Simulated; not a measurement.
## Single-point calculation, with input and output: CH2SSi

The run: single-point calculation of CH2SSi. Method and program: RHF-CCSD(T), frozen core/def2-TZVPP.

The geometry comes from this level: PBE0-D4/def2-TZVP.

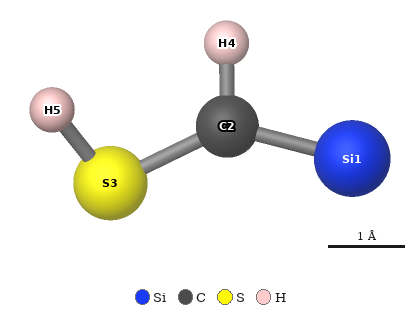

Fig. 1: The structure as given in the input (ball-and-stick view, seen at an oblique angle; atoms are numbered from 1 in the order of the input). Bond lengths as drawn: C–H 1.10 Å, C–S 1.74 Å, C–Si 1.71 Å and H–S 1.34 Å.

The input
```yaml
crystal:
  periodic: [false, false, false]
  atoms:
    - {symbol: Si, position_ang: [-1.141708, -0.469298, -1.763268]}
    - {symbol: C, position_ang: [-0.303032, -0.103404, -0.312850]}
    - {symbol: S, position_ang: [1.198511, -0.475397, 0.478131]}
    - {symbol: H, position_ang: [-1.023205, 0.456708, 0.305606]}
    - {symbol: H, position_ang: [1.269434, 0.591390, 1.292380]}
basis:
  gaussian: {orbitals: def2-TZVPP}
correlation: {method: ccsd_t}
```

Machine: 2 threads of Intel Xeon, 11 GiB of memory available, shared host.

Launch command:
```bash
dft run in.yaml --threads 2 --pin off --events-out ev --progress --plain --max-ram 4352MiB
```

What the program printed
```
Functional definition: HF
  name "HF"
  cite "Fock, Z. Phys. 61, 126 (1930) doi:10.1007/BF01340294"
  parent pbe
  exchange = exact_x
  correlation = 0
835 factors; integrals over basis functions are off by at most 7.3e-4 eV
mean field evaluation 1: about -19737.3073 eV, gradient 2.8e1 eV
mean field evaluation 2: about -19737.4926 eV, gradient 2.8e1 eV
mean field evaluation 4: about -19740.0015 eV, gradient 3.7e0 eV
mean field evaluation 8: about -19740.0881 eV, gradient 3.4e-1 eV
mean field evaluation 16: about -19740.0896 eV, gradient 2.3e-6 eV
mean field evaluation 32: about -19734.6884 eV, gradient 5.6e-1 eV
mean field -19740.08964978 eV, -725.4349143160 hartree, gradient 2.3e-6 eV, S^2 0.000000; 0 other end points of the search recorded, 0 dependent functions left out; unrestricted orbitals would lower it
11 core orbitals not correlated: weight in the atoms' cores, before any rotation towards them, 1.000 or more for the frozen orbitals, at most 0.000 for the correlated occupied ones
reference -19740.08964978 eV, -725.4349143160 hartree; 8, 8 occupied and 124, 124 virtual orbitals, 835 factors
second order -11.79633710 eV of doubles, -0.00000000 eV of singles
cycle   1  -12.26832666 eV  change   -4.7e-1 eV  update   9.7e-2
cycle   2  -12.68178817 eV  change   -4.1e-1 eV  update   3.4e-2
cycle   3  -12.76704094 eV  change   -8.5e-2 eV  update   1.6e-2
cycle   4  -12.76211839 eV  change    4.9e-3 eV  update   4.6e-3
cycle   5  -12.76240065 eV  change   -2.8e-4 eV  update   2.2e-3
cycle   6  -12.76238203 eV  change    1.9e-5 eV  update   8.1e-4
cycle   7  -12.76221156 eV  change    1.7e-4 eV  update   4.3e-4
cycle   8  -12.76231126 eV  change   -1.0e-4 eV  update   2.1e-4
cycle   9  -12.76231748 eV  change   -6.2e-6 eV  update   1.1e-4
cycle  10  -12.76226192 eV  change    5.6e-5 eV  update   6.6e-5
cycle  11  -12.76227261 eV  change   -1.1e-5 eV  update   4.2e-5
cycle  12  -12.76227866 eV  change   -6.0e-6 eV  update   2.2e-5
cycle  13  -12.76229706 eV  change   -1.8e-5 eV  update   1.1e-5
```

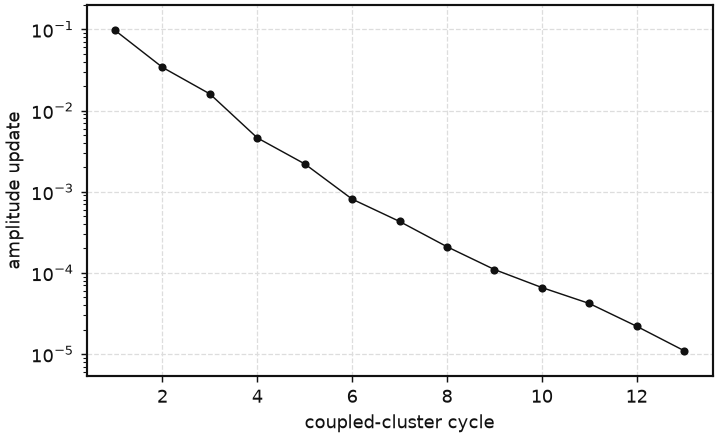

Fig. 2: Convergence of the coupled-cluster equations: amplitude update against the coupled-cluster cycle. The residual falls at every step.

```
perturbative correction -0.67973395 eV, -0.0249797620 hartree
Total energy: -19753.53168080 eV, -725.9288998446 hartree
```

Results in brief

| quantity | value |
| --- | --- |
| outcome | converged |
| total energy | −19753.5317 eV |
| mean-field energy | −19740.0896 eV |
| CCSD correlation | −12.7623 eV |
| (T) correction | −0.6797 eV |
| T1 diagnostic | 0.015 |
| SCF solution under orbital rotations | stable within restricted orbitals |
| wall time | 4.4 s (CPU time 8.5 s) |
| peak memory | 0.86 GiB |
